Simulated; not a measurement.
# Functionals, potentials and the resistivity of Lu (P6_3/mmc), part 3 of 5

Each step names its level of theory.

So far, coupling constant λ: step 4 (resistivity: LDA at its own relaxed cell) 0.516; step 6 (resistivity: PBEsol at its own relaxed cell) 0.474. Also resistivity at 300 K (μΩ cm): step 4 32.6; step 6 34.8.

### Step 7. Coupling and resistivity: the database cell, unrelaxed

The base functional is run at the starting cell, unrelaxed, so that the lattice constant is the database's and not the functional's.

This step: DFT PBE, scalar-relativistic, plane waves, PAW.

input.yaml reads:

```yaml
crystal:
  lattice:
    - [3.5031, 0.0, 0.0]
    - [-1.75155, 3.033773592, 0.0]
    - [0.0, 0.0, 5.5509]
  atoms:
    - { symbol: Lu, position: [0.3333333333, 0.6666666667, 0.25] }
    - { symbol: Lu, position: [0.6666666667, 0.3333333333, 0.75] }
kpoints:
  mp_grid: { grid: [9, 9, 4] }
hamiltonian:
  xc: pbe
scf:
  occupations: { method: methfessel_paxton, width: 0.2 }
output:
  eigenvalues: true
phonons:
  method: dfpt
  qmesh: [3, 3, 1]
  temperatures: { t_max: 1000, t_step: 50 }
  qpath:
    path:
      - [[0.0, 0.0, 0.0], [0.5, 0.0, 0.0], [0.33333333, 0.33333333, 0.0], [0.0, 0.0, 0.0], [0.0, 0.0, 0.5], [0.5, 0.0, 0.5], [0.33333333, 0.33333333, 0.5], [0.0, 0.0, 0.5]]
      - [[0.5, 0.0, 0.5], [0.5, 0.0, 0.0]]
      - [[0.33333333, 0.33333333, 0.5], [0.33333333, 0.33333333, 0.0]]
    npoints: 10
  electrical_resistivity:
    mesh: [12, 12, 8]
    temperatures: [20.0, 50.0, 80.0, 100.0, 150.0, 200.0, 273.0, 300.0, 400.0, 500.0, 600.0, 800.0]
  superconductivity: { mesh: [12, 12, 8], eliashberg_equations: false }
```

The run is started by

```console
$ dft run input.yaml --threads 4 --pin off --max-ram 10240MiB --backend cpu --events-out ev --progress --plain --runs-dir out
```

Numbers of over 12 decimals in the logs are rounded to 6 here.

Output:

```text
[...]
Crystal: 2 atoms, lattice volume = 58.993 Å³
Basis set: ecut = 420 eV, 1117 PW (Γ), exchange–correlation on 48×48×80 points (8 copies of the dense FFT grid, shifted against one another)
Bands: 31, of which v1, the nominal top of the filled ones, is band 25 counted from 1 (24 counted from 0)
Symmetry: 24 space group operations
k-points: 36 of 324
[...]
SCF iter   1: F=—  HF=-29464.863915 eV  |F-HF|=—  |Δ(HF+E_count)|=         —  Δρ=2.00e-3  dr2=1.60e-3  ethr=1.77e-3  ⟨swp⟩=5.2  Hψ=4678  notcnv=0
[...]
SCF iter  10: F=-29464.857013 eV  HF=-29464.857013 eV  |F-HF|=7.28e-12  |Δ(HF+E_count)|=  2.91e-10  S|Δr|=    0.00e0  Δρ=1.05e-7  dr2=3.79e-12  ethr=1.00e-12  ⟨swp⟩=13.1  Hψ=8653  notcnv=0
SCF 1 converged in 10 iterations: F = -29464.857013 eV  dr2 = 3.79e-12
[...]
SCF iter   1: F=—  HF=-29464.863915 eV  |F-HF|=—  |Δ(HF+E_count)|=         —  Δρ=2.00e-3  dr2=1.60e-3  ethr=1.77e-3  ⟨swp⟩=5.2  Hψ=4678  notcnv=0
[...]
SCF iter  10: F=-29464.857013 eV  HF=-29464.857013 eV  |F-HF|=3.64e-12  |Δ(HF+E_count)|=  2.91e-10  S|Δr|=    0.00e0  Δρ=1.05e-7  dr2=3.79e-12  ethr=1.00e-12  ⟨swp⟩=5.2  Hψ=4771  notcnv=0
SCF 2 converged in 10 iterations: F = -29464.857013 eV  dr2 = 3.79e-12
[...]
SCF converged after 10 iterations
[...]
Free energy (F): -29464.857013 eV
[...]
Internal energy: -29464.860077 eV  (E = F + TS)
E sigma→0 (E₀):  -29464.857779 eV
Entropy (-TS):   0.003064 eV (1.532 meV/atom)
Fermi energy:    13.526180 eV
[...]
--- Band table (eV; the first three rows and the last of 36) ---
  k-point 0: bands = [... 21 lower, 8.6430, 8.6466, 11.1022, 14.0506, 15.7257, 15.7257, 16.0075, 16.4213, ... 2 higher]
  k-point 1: bands = [... 21 lower, 8.6435, 8.6461, 10.5033, 14.0830, 15.5661, 15.5760, 15.5760, 16.0940, ... 2 higher]
  k-point 2: bands = [... 21 lower, 8.6448, 9.1391, 9.1391, 14.6705, 14.6705, 15.6544, 15.6544, 15.6544, ... 2 higher]
  k-point 35: bands = [... 21 lower, 8.6238, 12.9571, 12.9571, 13.0771, 13.0771, 13.8691, 13.8691, 16.8439, ... 2 higher]
[...]
ASR residual: 7.945e-5 → 0.000e0 eV/Å²; symmetrization residual: 5.199e-11 eV/Å²
  ASR residual per site (eV/Å²): 7.94e-5 7.94e-5
  Γ frequencies (cm⁻¹): 0.00 0.00 0.00 71.95 71.95 115.71
--- Phonons (arbitrary-q DFPT): 3 irreducible q on the 3×3×1 mesh ---
[...]
interpolated dispersion: 93 rows × 6 modes
[...]
--- Electrical resistivity: potentials and phonons of a 3×3×1 supercell ---
[...]
at the Fermi level of each mesh (of a tensor a third of its trace):
[...]
12×12×8                     1.7647              3.9635    0.4839    0.5315           9.889
          6×6×4                     1.6742              3.4239    0.4716    0.5450           9.988
  resistivity on the deck's mesh, µΩ·cm:
[...]
20.00     1.9838e-1              no     2.4503e-1     2.4503e-1     1.0508e-1       3.3850e-1         2.4092e-1
     50.00      4.2364e0              no      5.1727e0      5.1727e0      2.3638e0        4.8807e0          4.1794e0
     80.00      9.7570e0              no      1.1889e1      1.1889e1      5.4934e0        1.0374e1          9.3190e0
    100.00      1.3238e1              no      1.6123e1      1.6123e1      7.4678e0        1.3908e1          1.2576e1
    150.00      2.1480e1              no      2.6137e1      2.6137e1      1.2165e1        2.2436e1          2.0324e1
    200.00      2.9451e1              no      3.5801e1      3.5801e1      1.6752e1        3.0789e1          2.7840e1
    273.00      4.0987e1              no      4.9747e1      4.9747e1      2.3468e1        4.2988e1          3.8735e1
    300.00      4.5259e1              no      5.4901e1      5.4901e1      2.5976e1        4.7534e1          4.2774e1
    400.00      6.1170e1              no      7.4045e1      7.4045e1      3.5420e1        6.4577e1          5.7809e1
    500.00      7.7226e1              no      9.3283e1      9.3283e1      4.5113e1        8.1916e1          7.2955e1
    600.00      9.3375e1              no      1.1254e2      1.1254e2      5.5036e1        9.9476e1          8.8136e1
    800.00      1.2574e2              no      1.5088e2      1.5088e2      7.5477e1        1.3501e2          1.1837e2
[...]
vibrations of 9 cells: unjudged by the run; compare a larger repeat
[...]
--- Superconductivity: potentials and phonons of a 3×3×1 supercell ---
[...]
mesh         λ    ħω_log (meV)  μ* declared at (meV)
        12×12×8    0.4839           9.889               10.474
          6×6×4    0.4716           9.988               10.515
  λ by the species' shares of the modes' patterns: Lu 0.4839
[...]
0.08      1.646         1.680             -             -             -             -              -
      0.10      1.222         1.245             -             -             -             -              -
      0.12      0.864         0.880             -             -             -             -              -
      0.13      0.712         0.724             -             -             -             -              -
      0.14      0.576         0.586             -             -             -             -              -
      0.16      0.356         0.361             -             -             -             -              -
      0.20      0.097         0.098             -             -             -             -              -
[...]
vibrations of 9 cells: unjudged by the run; compare a larger repeat
[...]
```

Wall time 73 s (4 threads of Intel Xeon Platinum 8488C (Sapphire Rapids), shared host); peak memory 1 GiB.

This step gave:

| Property | Result |
| --- | --- |
| volume per atom | 29.50 Å³ |
| zero point energy | 0.03163 eV/cell |
| highest frequency, solved or plainly interpolated | 115.7 cm⁻¹ |
| Debye temperature (second moment) | 162 K |
| resistivity at 300 K | 45.26 μΩ cm, mean of the axes |
| coupling constant λ | 0.4839 |
| density of states at the Fermi level | 1.765 states/eV a spin and cell |
| log mean phonon energy ħω_log | 9.889 meV |
| transport coupling constant λ_tr | 0.5113, 0.5113, 0.5718 (xx, yy, zz) |
| Drude plasma energy | 3.274, 3.274, 5.068 eV (xx, yy, zz) |
| resistivity times mean free path | 14.94, 14.94, 6.174 × 10⁻¹⁶ Ω m² (xx, yy, zz) |
| second-moment phonon energy ħω₂ | 10.47 meV |
| coupling λ by branch | 0.0947, 0.0952, 0.0737, 0.0866, 0.0708, 0.0629 (branches by rank of frequency) |

Some points of the scattering mesh along the symmetry lines, up to three branches each (those of largest λ), at most 39 rows; the frequencies are those of the scattering step, which can differ from the solved and plainly interpolated ones; single rows converge slowly. Mode couplings:

| q1 | q2 | q3 | branch | ħω (meV) | λ_q | half width (meV) |
| --- | --- | --- | --- | --- | --- | --- |
| 0.3333 | 0 | 0 | 1 | 6.93 | 0.0906 | 0.0241 |
| 0.3333 | 0 | 0 | 2 | 6.97 | 0.105 | 0.0281 |
| 0.3333 | 0 | 0 | 5 | 12.68 | 0.109 | 0.097 |
| 0.3333 | 0.3333 | 0 | 3 | 11.57 | 0.116 | 0.086 |
| 0.3333 | 0.3333 | 0 | 4 | 11.57 | 0.116 | 0.086 |
| 0.3333 | 0.3333 | 0 | 6 | 13.82 | 0.0948 | 0.1 |
| 0 | 0 | 0.125 | 3 | 2.8 | 0.231 | 0.01 |
| 0 | 0 | 0.125 | 4 | 8.75 | 0.094 | 0.0399 |
| 0 | 0 | 0.125 | 5 | 8.75 | 0.094 | 0.0399 |
| 0.0833 | 0 | 0.5 | 3 | 6.99 | 0.0396 | 0.0107 |
| 0.0833 | 0 | 0.5 | 5 | 10.24 | 0.124 | 0.0721 |
| 0.0833 | 0 | 0.5 | 6 | 10.24 | 0.124 | 0.0721 |
| 0.4167 | 0 | 0.5 | 1 | 10.18 | 0.0578 | 0.0332 |
| 0.4167 | 0 | 0.5 | 3 | 11.05 | 0.154 | 0.105 |
| 0.4167 | 0 | 0.5 | 4 | 11.05 | 0.154 | 0.105 |
| 0.25 | 0.25 | 0.5 | 1 | 10.89 | 0.0631 | 0.0415 |
| 0.25 | 0.25 | 0.5 | 3 | 10.99 | 0.154 | 0.103 |
| 0.25 | 0.25 | 0.5 | 4 | 10.99 | 0.154 | 0.103 |
| 0.5 | 0 | 0.375 | 1 | 9.53 | 0.0648 | 0.0327 |
| 0.5 | 0 | 0.375 | 2 | 10.18 | 0.129 | 0.0738 |
| 0.5 | 0 | 0.375 | 4 | 11.93 | 0.189 | 0.149 |
| 0.3333 | 0.3333 | 0.5 | 1 | 10.97 | 0.17 | 0.114 |
| 0.3333 | 0.3333 | 0.5 | 2 | 10.97 | 0.17 | 0.114 |
| 0.3333 | 0.3333 | 0.5 | 3 | 11.57 | 0.0607 | 0.045 |
| 0.3333 | 0.3333 | 0 | 3 | 11.57 | 0.116 | 0.086 |
| 0.3333 | 0.3333 | 0 | 4 | 11.57 | 0.116 | 0.086 |
| 0.3333 | 0.3333 | 0 | 6 | 13.82 | 0.0948 | 0.1 |

By its own test the run is not converged in the mesh. λ = 0.484 and 45.3 μΩ cm at 300 K. This session holds no earlier run at the same level of theory and cell to set it against. The run's own test puts 42 % between its two finest meshes on the component of the resistivity at 300 K that moves most, so it is not converged.

### Step 8. Tight relaxation (PBE, PseudoDojo norm-conserving pseudopotentials)

The cell is relaxed at this level, with tight thresholds.

Total energies from different potential files don't compare. The cutoff isn't typed and follows the default for these files.

This step: DFT PBE, scalar-relativistic, plane waves, PseudoDojo norm-conserving pseudopotentials.

input.yaml reads:

```yaml
crystal:
  lattice:
    - [3.5047617492, 0.0, 0.0]
    - [-1.7523808746, 3.035212709, 0.0]
    - [0.0, 0.0, 5.4630268979]
  atoms:
    - { symbol: Lu, position: [0.3333333333, 0.6666666667, 0.25] }
    - { symbol: Lu, position: [0.6666666667, 0.3333333333, 0.75] }
kpoints:
  mp_grid: { grid: [9, 9, 6] }
hamiltonian:
  xc: pbe
  pseudopotentials: { kind: nc, accuracy: standard }
scf:
  occupations: { method: methfessel_paxton, width: 0.2 }
output:
  forces: true
  stress: true
  eigenvalues: true
relax:
  adjacent_minimum: "off"
  f_tol: 0.001
  max_steps: 60
  cell: { stress_tol: 0.01 }
```

Output:

```text
[the first part of the log is left out]
  E_kinetic    = 8366.362600
  E_local      = -12965.173864  (includes V_loc(G=0)·N_el)
  E_nonlocal   = -2943.724846
  E_hartree    = 4602.319362
  E_xc         = -2019.520054
  E_vxc        = -1617.426905  (∫ρ·V_xc dr)
  E_ewald      = -8454.798592
  E_smearing   = -0.000627  (= −TS)
  E_closure    = 0.000000  (closes the sum)
  Σ components = -13414.536022   (vs F -13414.536022, Δ=0.00e0)
[...]
--- Stress (GPa, compression-positive) ---
        0.005336      -0.000000       0.000000
       -0.000000       0.005336       0.000000
        0.000000       0.000000       0.004895
  P = ⅓ Tr σ = 0.0052 GPa (0.052 kbar)
--- Band table (eV; the first three rows and the last of 48) ---
[...]
--- Relaxed structure (2 steps of the walk, 2 accepted, 1 SCFs on fresh bases) ---
[...]
cell:  # Å, volume = 58.0609 Å³
    - [3.503500, 0, 0]
    - [-1.751750, 3.034120, 0]
    - [0, 0, 5.461964]
  atoms:
    - { symbol: Lu, position: [0.333333, 0.666667, 0.250000] }
    - { symbol: Lu, position: [0.666667, 0.333333, 0.750000] }
```

Elapsed: 11 s, on 4 threads; peak memory 0.82 GiB.

Little changed from the start: no atom moved by 0.005 Å and no cell edge by 0.1 %.

Numbers from this step:

```
pressure        : 0.005189 GPa
volume per atom : 29.03 Å³
```

The largest force is now zero by symmetry and the largest stress component 0.0053 GPa, small enough for phonons.

### Step 9. Resistivity: PseudoDojo files

Another set of potentials is tried, at its own relaxed cell, which can differ from that of the runs before.

input.yaml reads:

```yaml
crystal:
  lattice:
    - [3.5035001899, 0.0, 0.0]
    - [-1.751750095, 3.0341201667, 0.0]
    - [0.0, 0.0, 5.4619643345]
  atoms:
    - { symbol: Lu, position: [0.3333333333, 0.6666666667, 0.25] }
    - { symbol: Lu, position: [0.6666666667, 0.3333333333, 0.75] }
kpoints:
  mp_grid: { grid: [9, 9, 4] }
hamiltonian:
  xc: pbe
  pseudopotentials: { kind: nc, accuracy: standard }
scf:
  occupations: { method: methfessel_paxton, width: 0.2 }
output:
  eigenvalues: true
phonons:
  method: dfpt
  qmesh: [3, 3, 1]
  temperatures: { t_max: 1000, t_step: 50 }
  qpath:
    path:
      - [[0.0, 0.0, 0.0], [0.5, 0.0, 0.0], [0.33333333, 0.33333333, 0.0], [0.0, 0.0, 0.0], [0.0, 0.0, 0.5], [0.5, 0.0, 0.5], [0.33333333, 0.33333333, 0.5], [0.0, 0.0, 0.5]]
      - [[0.5, 0.0, 0.5], [0.5, 0.0, 0.0]]
      - [[0.33333333, 0.33333333, 0.5], [0.33333333, 0.33333333, 0.0]]
    npoints: 10
  electrical_resistivity:
    mesh: [12, 12, 8]
    temperatures: [20.0, 50.0, 80.0, 100.0, 150.0, 200.0, 273.0, 300.0, 400.0, 500.0, 600.0, 800.0]
  superconductivity: { mesh: [12, 12, 8], eliashberg_equations: false }
```

Output:

```text
[...]
Crystal: 2 atoms, lattice volume = 58.061 Å³
Basis set: ecut = 1360.569312 eV, 6669 PW (Γ), exchange–correlation on 90×90×144 points (8 copies of the dense FFT grid, shifted against one another)
Bands: 30, of which v1, the nominal top of the filled ones, is band 25 counted from 1 (24 counted from 0)
Symmetry: 24 space group operations
k-points: 36 of 324
[...]
SCF iter   1: F=—  HF=-13414.663406 eV  |F-HF|=—  |Δ(HF+E_count)|=         —  Δρ=2.47e-2  dr2=4.20e-1  ethr=3.10e-3  ⟨swp⟩=4.8  Hψ=3559  notcnv=0
[...]
SCF iter  10: F=-13414.546528 eV  HF=-13414.546528 eV  |F-HF|=3.64e-12  |Δ(HF+E_count)|=  5.46e-12  S|Δr|=    0.00e0  Δρ=6.08e-8  dr2=8.43e-13  ethr=1.00e-12  ⟨swp⟩=8.6  Hψ=6558  notcnv=0
SCF 1 converged in 10 iterations: F = -13414.546528 eV  dr2 = 8.43e-13
[...]
SCF iter   1: F=—  HF=-13414.663406 eV  |F-HF|=—  |Δ(HF+E_count)|=         —  Δρ=2.47e-2  dr2=4.20e-1  ethr=3.10e-3  ⟨swp⟩=4.8  Hψ=3559  notcnv=0
[...]
SCF iter  10: F=-13414.546528 eV  HF=-13414.546528 eV  |F-HF|=1.09e-11  |Δ(HF+E_count)|=  5.46e-12  S|Δr|=    0.00e0  Δρ=6.06e-8  dr2=8.48e-13  ethr=1.00e-12  ⟨swp⟩=3.1  Hψ=2839  notcnv=0
SCF 2 converged in 10 iterations: F = -13414.546528 eV  dr2 = 8.48e-13
[...]
SCF converged after 10 iterations
[...]
Free energy (F): -13414.546528 eV
[...]
Internal energy: -13414.551709 eV  (E = F + TS)
E sigma→0 (E₀):  -13414.547823 eV
Entropy (-TS):   0.005181 eV (2.590 meV/atom)
Fermi energy:    14.729982 eV
[...]
--- Band table (eV; the first three rows and the last of 36) ---
  k-point 0: bands = [... 21 lower, 9.9830, 9.9873, 12.3302, 15.4045, 16.9102, 16.9102, 17.3612, 17.6554, ... 1 higher]
  k-point 1: bands = [... 21 lower, 9.9836, 9.9867, 11.7493, 15.3787, 16.7327, 16.7327, 16.8960, 17.2909, ... 1 higher]
  k-point 2: bands = [... 21 lower, 9.9851, 10.3598, 10.3598, 15.9557, 15.9557, 16.8120, 16.8120, 16.8120, ... 1 higher]
  k-point 35: bands = [... 21 lower, 9.9642, 14.1339, 14.1339, 14.2572, 14.2572, 15.0858, 15.0858, 18.1251, ... 1 higher]
[...]
ASR residual: 1.161e-4 → 0.000e0 eV/Å²; symmetrization residual: 8.922e-10 eV/Å²
  ASR residual per site (eV/Å²): 1.16e-4 1.16e-4
  Γ frequencies (cm⁻¹): 0.00 0.00 0.00 75.41 75.41 122.81
--- Phonons (arbitrary-q DFPT): 3 irreducible q on the 3×3×1 mesh ---
[...]
interpolated dispersion: 93 rows × 6 modes
[...]
--- Electrical resistivity: potentials and phonons of a 3×3×1 supercell ---
[...]
at the Fermi level of each mesh (of a tensor a third of its trace):
[...]
12×12×8                     1.6663              4.0786    0.4572    0.5001          10.303
          6×6×4                     1.5436              3.4423    0.4337    0.5022          10.372
  resistivity on the deck's mesh, µΩ·cm:
[...]
20.00     1.4812e-1              no     1.8066e-1     1.8066e-1     8.3050e-2       2.5882e-1         1.8223e-1
     50.00      3.5589e0              no      4.3334e0      4.3334e0      2.0100e0        4.1570e0          3.5258e0
     80.00      8.4404e0              no      1.0270e1      1.0270e1      4.7816e0        9.0153e0          8.0757e0
    100.00      1.1526e1              no      1.4020e1      1.4020e1      6.5381e0        1.2141e1          1.0965e1
    150.00      1.8789e1              no      2.2831e1      2.2831e1      1.0704e1        1.9642e1          1.7798e1
    200.00      2.5768e1              no      3.1274e1      3.1274e1      1.4755e1        2.6938e1          2.4384e1
    273.00      3.5845e1              no      4.3431e1      4.3431e1      2.0673e1        3.7566e1          3.3912e1
    300.00      3.9583e1              no      4.7932e1      4.7932e1      2.2884e1        4.1533e1          3.7448e1
    400.00      5.3563e1              no      6.4734e1      6.4734e1      3.1221e1        5.6477e1          5.0676e1
    500.00      6.7763e1              no      8.1739e1      8.1739e1      3.9810e1        7.1800e1          6.4092e1
    600.00      8.2126e1              no      9.8870e1      9.8870e1      4.8638e1        8.7413e1          7.7632e1
    800.00      1.1108e2              no      1.3316e2      1.3316e2      6.6911e1        1.1917e2          1.0479e2
[...]
vibrations of 9 cells: unjudged by the run; compare a larger repeat
[...]
--- Superconductivity: potentials and phonons of a 3×3×1 supercell ---
[...]
mesh         λ    ħω_log (meV)  μ* declared at (meV)
        12×12×8    0.4572          10.303               10.885
          6×6×4    0.4337          10.372               10.892
  λ by the species' shares of the modes' patterns: Lu 0.4572
[...]
0.08      1.386         1.413             -             -             -             -              -
      0.10      0.993         1.010             -             -             -             -              -
      0.12      0.672         0.683             -             -             -             -              -
      0.13      0.539         0.547             -             -             -             -              -
      0.14      0.423         0.430             -             -             -             -              -
      0.16      0.243         0.246             -             -             -             -              -
      0.20      0.052         0.053             -             -             -             -              -
[...]
vibrations of 9 cells: unjudged by the run; compare a larger repeat
[...]
```

Wall time 7 min (4 threads); peak memory 3.2 GiB; 27 min of CPU time.

This step gave:

* zero point energy: 0.03245 eV/cell
* highest frequency, solved or plainly interpolated: 122.8 cm⁻¹
* Debye temperature (second moment): 166 K
* resistivity at 300 K: 39.58 μΩ cm, mean of the axes
* coupling constant λ: 0.4572
* density of states at the Fermi level: 1.666 states/eV a spin and cell
* log mean phonon energy ħω_log: 10.3 meV
* transport coupling constant λ_tr: 0.4871, 0.4871, 0.5261 (xx, yy, zz)
* Drude plasma energy: 3.405, 3.405, 5.169 eV (xx, yy, zz)
* resistivity times mean free path: 14.73, 14.73, 6.142 × 10⁻¹⁶ Ω m² (xx, yy, zz)
* second-moment phonon energy ħω₂: 10.88 meV
* coupling λ by branch: 0.0795, 0.0897, 0.0692, 0.0797, 0.0758, 0.0632 (branches by rank of frequency)

The Eliashberg function α²F has structure finer than the step of the table below, so its rows give means over 1 meV, whole bins alone (the curve runs from 0.059 to 15.2 meV). Peaks (meV: height): α²F 11.6: 0.711, 13.1: 0.720; α²F tr 11.6: 0.860, 13.1: 0.973.

Eliashberg function α²F against phonon energy; means over each step:

| phonon energy (meV) | α²F | α²F tr |
| --- | --- | --- |
| 1 | 5.1e-5 | 7.2e-6 |
| 2 | 9.4e-4 | 2.5e-4 |
| 3 | 0.00397 | 0.00141 |
| 4 | 0.00990 | 0.00481 |
| 5 | 0.0183 | 0.0108 |
| 6 | 0.0339 | 0.0227 |
| 7 | 0.0613 | 0.0473 |
| 8 | 0.117 | 0.107 |
| 9 | 0.226 | 0.230 |
| 10 | 0.351 | 0.387 |
| 11 | 0.418 | 0.488 |
| 12 | 0.470 | 0.544 |
| 13 | 0.552 | 0.717 |
| 14 | 0.143 | 0.164 |

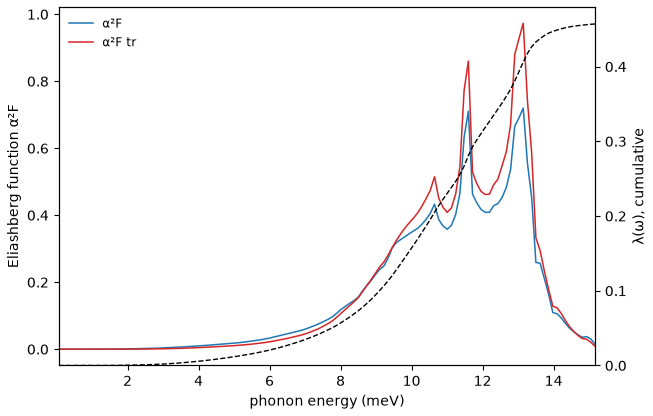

Eliashberg function α²F against phonon energy. The dashed line is the running λ.

Some states were left unconverged by the eigensolver. By its own test the run is not converged in the mesh. λ = 0.457 and 39.6 μΩ cm at 300 K. This session holds no earlier run at the same level of theory and cell to set it against. The run's own test puts 42 % between its two finest meshes on the component of the resistivity at 300 K that moves most, so it is not converged.

(Part 3 of 5 ends here.)

[Logs are printed without paths, hosts, clocks, repeated set-up lines and the standing remarks that a program may print on its own settings, such as how far it seeks lower states.]

[Hosts, paths, dates, database ids (printed as entryN), source tags and the programs' standing remarks are cut or masked in the printed files.]
